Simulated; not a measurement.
# I_F (0) in a 72-atom cell of MgF2 (P4_2/mnm), part 2 of 2

Wanted: the geometry of I_F at charge 0 in MgF2 (P4_2/mnm), and the states that it brings. We take a cell of 72 host atoms with 1 F taken out and 1 I put in.

Plane-wave PAW DFT, PBEsol; relaxation and single points of a defect supercell.

So far: Starting point; Relaxation, PBEsol.

**3. Single point**

Level of this step: plane-wave PAW DFT, PBEsol; single point of a neutral defect supercell on the structure relaxed with PBEsol; PAW set soft_1.

Defect states can disperse in a cell of this size, so the energy is taken again at a 2×2×2 shifted mesh, on the relaxed structure. This run also reports how far each state near the gap is spread.

The sampling is now a 2×2×2 shifted mesh.

q0.point/input.yaml reads:

```yaml
crystal:
  checkpoint: "../q0.relax.run"
  host: checkpoint
basis:
  ecutwfc: 420
  xc_grid: 2
hamiltonian:
  xc: pbesol
  pseudopotentials: { kind: paw, paw: { folder: soft_1 }, xc_functional: pbe }
kpoints:
  mp_grid: { grid: [2, 2, 2], shift: [0.5, 0.5, 0.5] }
scf:
  occupations: { method: fermi_dirac, width: 0.01 }
  max_iter: 100
output:
  forces: true
  eigenvalues: true
  charged_corrections:
    epsilon: [2.03, 2.03, 2.06]
    static_epsilon: [5.73, 5.73, 4.84]
    defect_position: [0.401731, 0.598269, 0.5]
  eigenstates: { localisation: true }
  populations: true
  band_densities: [{ bands: [v1, v1] }, { bands: [c1, c1] }]
  write_density: true
  write_potential: true
  volumetric_format: npy
checkpoint:
  read: "../q0.relax.run"
  write: "../q0.point.run"
  compress: false
  write_wavefunctions: false
  write_every: 100000
```

Command:

```sh
dft run input.yaml --threads 4 --pin off --max-ram 7536MiB --backend cpu --events-out ev --progress --plain --runs-dir out
```

Numbers of over 12 decimals in the logs are rounded to 6 here.

Output:

```text
[...]
crystal.checkpoint: the structure is that of <dir>, a `relax` run, at its step 7: its result, under pbesol at a charge of 0 e; 72 atoms read, 0 with a starting moment; crystal.structure_sha256 for this input is
[...]
Crystal: 72 atoms, lattice volume = 791.292 Å³
Basis set: ecut = 420 eV, 15483 PW (Γ), exchange–correlation on 128×128×128 points (8 copies of the dense FFT grid, shifted against one another)
Bands: 365, of which v1, the nominal top of the filled ones, is band 293 counted from 1 (292 counted from 0)
Symmetry: 1 space group operations
[...]
k-points: 4 of 8 (time reversal used)
[...]
Stability of the state it starts from, as read at its close in the unpolarized treatment: not read negative (Ritz values of 1 − χ₀K, real part plus size of imaginary part, from 1.1 to 1.5, by its mixing steps under no symmetry)
[...]
iter 1 solved again at ethr=6.34e-8 eV; its pass at ethr=3.10e-3 eV (dr2=3.72e-4 eV) is discarded
[...]
SCF iter   3: F=-91057.838922 eV  HF=-91057.838922 eV  |F-HF|=9.31e-9  |Δ(HF+E_count)|=   3.52e-7  Δρ=4.19e-6  dr2=6.87e-8  ethr=1.71e-11  ⟨swp⟩=13.8  Hψ=11726  notcnv=0
SCF 1 converged in 3 iterations: F = -91057.838922 eV  dr2 = 6.87e-8
[...]
SCF converged after 3 iterations
Free energy (F): -91057.838922 eV
[...]
Internal energy: -91057.838922 eV  (E = F + TS)
E sigma→0 (E₀):  -91057.838922 eV
Fermi energy:    7.578919 eV
[...]
--- Forces (eV/Å), atoms counted from 1 ---
  atom   1  Mg    -0.00086846    -0.00077187    -0.00044317
  atom   2  Mg     0.00100355     0.00274128    -0.00009893
  [... 6 atoms left out ...]
  atom   9  F     -0.00087522     0.00212477     0.00102292
  [... 5 atoms left out ...]
  atom  15  F     -0.00012637     0.00252169    -0.00110996
  [... 6 atoms left out ...]
  atom  22  F     -0.00041531     0.00106254     0.00042860
  [... 2 atoms left out ...]
  atom  25  Mg     0.00050199    -0.00271144    -0.00037765
  [... 2 atoms left out ...]
  atom  28  I      0.00500585    -0.00136006    -0.00005882
  atom  29  F      0.00182358     0.00003521    -0.00032337
  [... 5 atoms left out ...]
  atom  35  F      0.00251458    -0.00022715     0.00050367
  [... 12 atoms left out ...]
  atom  48  F     -0.00263994     0.00424397     0.00031421
  [... 13 atoms left out ...]
  atom  62  Mg     0.00098736    -0.00047624    -0.00042151
  [... 5 atoms left out ...]
  atom  68  Mg     0.00157621    -0.00031551     0.00073800
  [... 4 atoms left out ...]
  max |Σ_I F_I| component: 1.53e-5 eV/Å
--- Band table (eV) ---
[...]
[... further k-points left out ...]
--- Löwdin populations: 72 sites ---
  site symbol       q [e]
     0     Mg      8.3452
     1     Mg      8.3437
  [... 6 atoms left out ...]
     8      F      7.7768
  [... 5 atoms left out ...]
    14      F      7.7768
  [... 6 atoms left out ...]
    21      F      7.7765
  [... 2 atoms left out ...]
    24     Mg      8.3911
  [... 2 atoms left out ...]
    27      I     17.5165
    28      F      7.7766
  [... 5 atoms left out ...]
    34      F      7.7766
  [... 12 atoms left out ...]
    47      F      7.7789
  [... 13 atoms left out ...]
    61     Mg      8.3903
  [... 5 atoms left out ...]
    67     Mg      8.3903
  [... 4 atoms left out ...]
  spilling = 0.004350 (of n_electrons = 586.000000)
--- Band densities, each state counted as filled ---
  window                                       electrons  max residual (eV)  cut levels
  bands: [v1, v1]                               2.000000             2.2e-9           0
  bands: [c1, c1]                               2.000000             4.4e-4           0
```

The job ended after 70 s (4 threads of Arm Neoverse V2, shared host; peak memory 4.7 GiB; 4.6 min of CPU time).

In the SCF lines HF is the Harris–Foulkes energy and dr2 the Hartree energy of the density residual, in eV; the loop may stop once dr2 is under the threshold and the program's other checks hold. Hψ counts applications of the Hamiltonian.

Under PBEsol at a 2×2×2 shifted mesh the largest force component on this structure is 0.01 eV/Å.

From eigenstates.tsv, first k-point; energies on the run's zero. The participation number counts the atoms that a state is spread over, of 72; bands count from 0.

```
spin  band  energy (eV)  occupation  participation  largest share on  share
both   287        2.400        2.00           22.3               F27   0.13
both   288        2.435        2.00           22.6               F70   0.09
both   289        2.564        2.00           31.4               F23   0.06
both   290        4.456        2.00            3.9               I28   0.48
both   291        4.804        2.00            2.8               I28   0.58
both   292        4.903        2.00            2.5               I28   0.62
both   293       10.261        0.00           70.5               F45   0.02
both   294       11.432        0.00           54.8               F60   0.04
both   295       11.485        0.00           57.5              Mg61   0.03
both   296       11.572        0.00           62.4               F53   0.03
both   297       12.285        0.00           50.3               I28   0.04
```

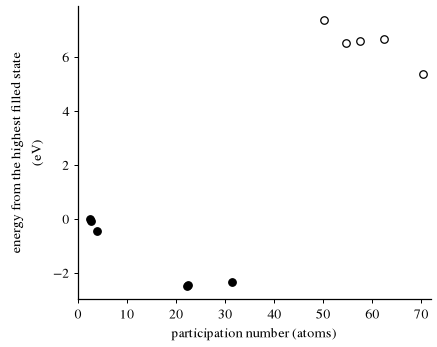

States next to the filling edge at the first k-point: energy against spread. Filled marks are occupied, open marks empty.

Under PBEsol at the first k-point of a 2×2×2 shifted mesh, the highest filled state is spread over 2 of 72 atoms, and the lowest empty one, 5.36 eV above it, is spread over 70 of 72 atoms.

Valence electrons by atom (Löwdin), nearest atoms first, with the excess over far atoms of the same element, which can also hold differences between inequivalent host sites (the log counts sites from 0):

```
atom  distance from the centre (Å)  electrons  excess
 I28                          0.59     17.516       -
Mg62                          2.36      8.390   0.046
Mg68                          2.36      8.390   0.046
Mg25                          2.51      8.391   0.046
 F48                          2.71      7.779   0.003
  F9                          2.89      7.777   0.001
 F15                          2.89      7.777   0.001
 F29                          2.97      7.777   0.000
```

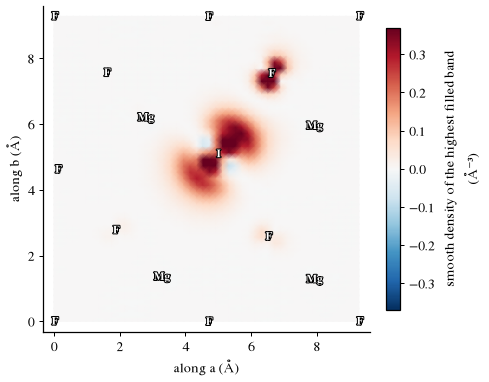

Smooth density of the highest filled band in the ab plane at fractional z = 0.500, through the centre, with atoms of Mg and F and I within 0.45 Å of it.

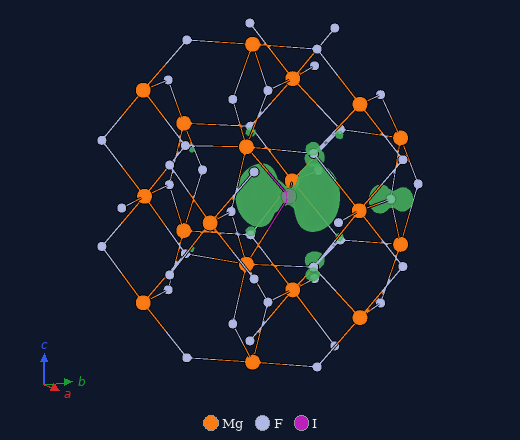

Surface of smooth density of the highest filled band = 0.095 Å⁻³, which holds about 50 % of the integral of its size. Atoms within 5.5 Å of the centre are drawn.

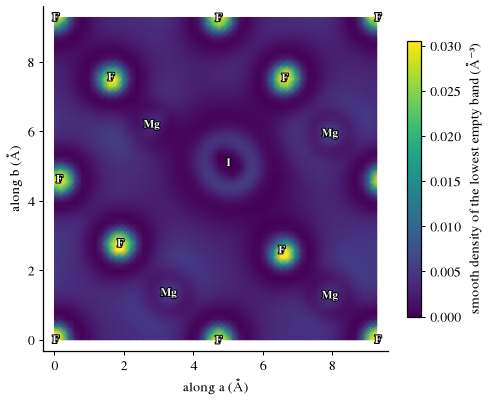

Smooth density of the lowest empty band in the ab plane at fractional z = 0.500, through the centre, with atoms of Mg and F and I within 0.45 Å of it.

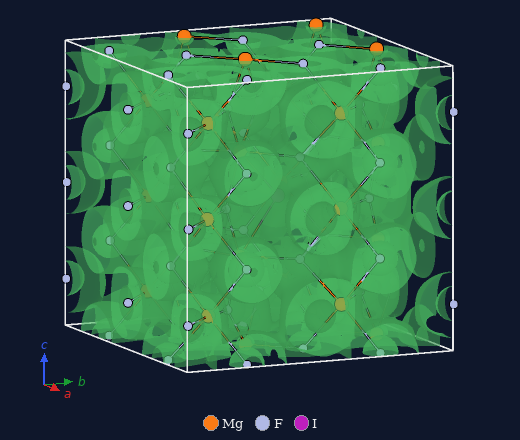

Surface of smooth density of the lowest empty band = 0.0025 Å⁻³, which holds about 70 % of the integral of its size. Bonds to atoms that aren't drawn are left out.

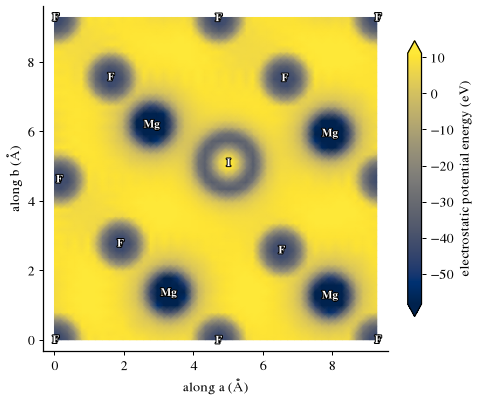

Electrostatic potential energy in the ab plane at fractional z = 0.500, through the centre, with atoms of Mg and F and I within 0.45 Å of it. With pseudopotentials it is smooth inside the atoms' cores, unlike the true potential.

From the caveats of place-levels on the PBEsol run of this state at a 2×2×2 shifted mesh, each cut to its opening words:

- charge 0: its displacements don't fall off away from the defect: farther atoms stand 0.08 Å off the host's places

**4. Summary of results**

```
charge                                                                 : 0
total moment                                                           : none, the run has no spin polarisation
energy gained in the first finished relaxation of this state as set up : 9.97 eV, from the randomly displaced start
largest displacement from the ideal sites                              : 0.60 Å
neighbours of I28                                                      : Mg 2.46, Mg 2.55, Mg 2.55, F 2.85, F 2.85, F 2.86, F 2.86 Å
move of I28 off its site                                               : 0.60 Å
highest filled state at the first k-point                              : spread over 2 of 72 atoms
lowest empty state at the first k-point                                : 5.36 eV above it, spread over 70 of 72 atoms
```

At charge 0 the cell relaxes by 9.97 eV from its start (a figure that depends in part on that start) in its first finished relaxation; after the last one (PBEsol) atoms stand up to 0.60 Å from the ideal sites; at the first k-point the highest filled state is spread over 2 of 72 atoms and the lowest empty one lies 5.36 eV above it. place-levels (PBEsol) holds charge 0 at 0 μB, and puts (+1/0) at 1.81 eV and (0/−1) at 6.93 eV (with band filling) above the valence top, with a gap of 6.89 eV. The energy fell by 9.965 eV from the randomly displaced start; against the sites as typed, I28 ends farthest off, by 0.60 Å, once the mean shift is taken out. What this leaves open: PBEsol makes the gap too small and tends to spread out bound carriers; spin–orbit coupling, which can matter with heavy atoms, is left out.

[Logs are printed without paths, hosts, clocks, repeated set-up lines and the standing remarks that a program may print on its own settings, such as how far it seeks lower states.]

[Hosts, paths, dates, database ids (printed as entryN), source tags and the programs' standing remarks are cut or masked in the printed files.]

[A defect's name tells the site on which it was built; relaxed atoms can leave that site.]

[For some hosts the program warned that the k-mesh of the response run may be too coarse for force constants and the static dielectric constant; such warnings are not shown here.]
